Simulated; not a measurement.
# Mg_i in MgH₂ by PBEsol and r²SCAN

A Mg interstitial, placed in a void with 5 neighbours (Mg_i) in MgH₂ (P4₂/mnm), in a supercell of 72 atoms, run with PBEsol and with r²SCAN, both on PBEsol geometries, the first with 2 × 2 × 2 k-points, the second with 1 × 1 × 1 k-points. Chemical potentials are those of the pure elements in each functional. For Mg this is the Mg-rich limit, where the defect costs the least; other conditions shift all charge states alike. Each panel has its own valence edge at zero. The table lists the levels that lie inside the gap in both.

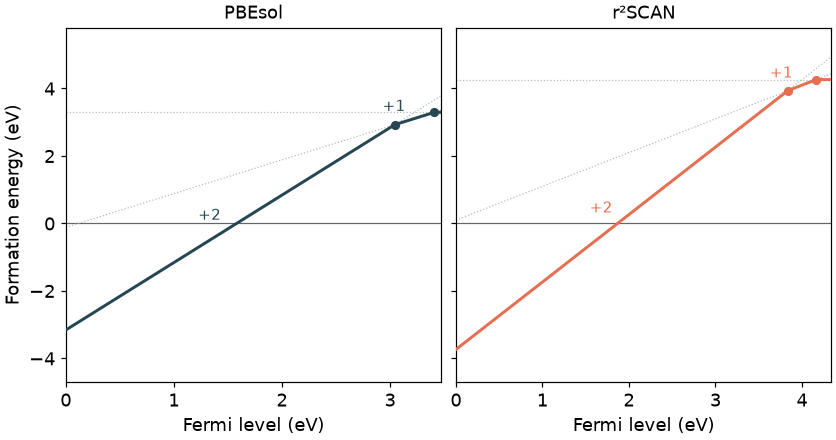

```
level above the valence edge (eV)  PBEsol  r²SCAN
                         ε(+2/+1)    3.04    3.84
                          ε(+1/0)    3.41    4.17
                              gap    3.47    4.34
```

The gap opens from 3.47 eV in PBEsol to 4.34 eV in r²SCAN. Through the gap the lowest state goes +2 → +1 → 0 in both. Of the levels inside both gaps, counted from each one's valence edge, ε(+2/+1) moves the most, up by 0.79 eV. Under these conditions the neutral defect costs 3.29 eV in PBEsol and 4.26 eV in r²SCAN. The k-points differ too, so differences of a tenth of an eV needn't come from the functional. Charge states from +2 to −1 were run. Charges whose carriers would sit in a band of the host aren't drawn. Only this site was run; in some charge states another one may be lower. Levels within about 0.2 eV of a band edge can't be told from shallow ones in a cell of 72 atoms. Where a line runs below zero the crystal would take up the defect until the Fermi level has moved. Dotted lines continue the other charge states.

Values given without a source come from calculations.

Measured cost of this study's runs, whether or not they are used above, all on 4 threads of Arm Neoverse V1, shared host:

| run | level | formula | atoms | charge | k-mesh | cutoff | runs | wall time |
| --- | --- | --- | --- | --- | --- | --- | --- | --- |
| relaxation of atoms | PBEsol, spin-polarised | Mg25H48 | 73 | -1 to +1 | 1×1×1 | 420 eV | 3 | 70 s to 2.1 min each |
| relaxation of atoms | PBEsol | Mg25H48 | 73 | 0 to +2 | 1×1×1 | 420 eV | 2 | 34 to 47 s each |
| relaxation of atoms | PBEsol | MgH2 | 18 | 0 | 2×2×1 | 420 eV | 1 | 1 s |
| SCF and bands | PBEsol | MgH2 | 6 | 0 | 6×6×9 | 420 eV | 2 | 2.7 s each |
| SCF and fields at the nuclei, from a saved state | PBEsol, spin-polarised | Mg25H48 | 73 | -1 to +1 | 2×2×2 | 420 eV | 3 | 1.7 to 1.9 min each |
| SCF, from a saved state | PBEsol | Mg25H48 | 73 | 0 to +2 | 2×2×2 | 420 eV | 5 | 34 to 45 s each |
| SCF | PBEsol | MgH2 | 18 | 0 | 4×4×2 | 420 eV | 1 | 0.69 s |
| place-levels (post-processing) | PBEsol | Mg25H48 | 73 | 0 | – | – | 1 | 0.52 s |
| SCF | r2SCAN, spin-polarised | Mg25H48 | 73 | -1 to +1 | 1×1×1 | 500 eV | 3 | 49 to 53 s each |
| SCF | r2SCAN | Mg25H48 | 73 | 0 to +2 | 1×1×1 | 500 eV | 2 | 15 to 16 s each |
| SCF and bands | r2SCAN | MgH2 | 6 | 0 | 2×2×3 | 500 eV | 1 | 9.2 s |
| place-levels (post-processing) | r2SCAN | Mg25H48 | 73 | 0 | – | – | 1 | 0.29 s |

Each time is that of one step. Some steps read the files of earlier runs, which need not all be listed here.
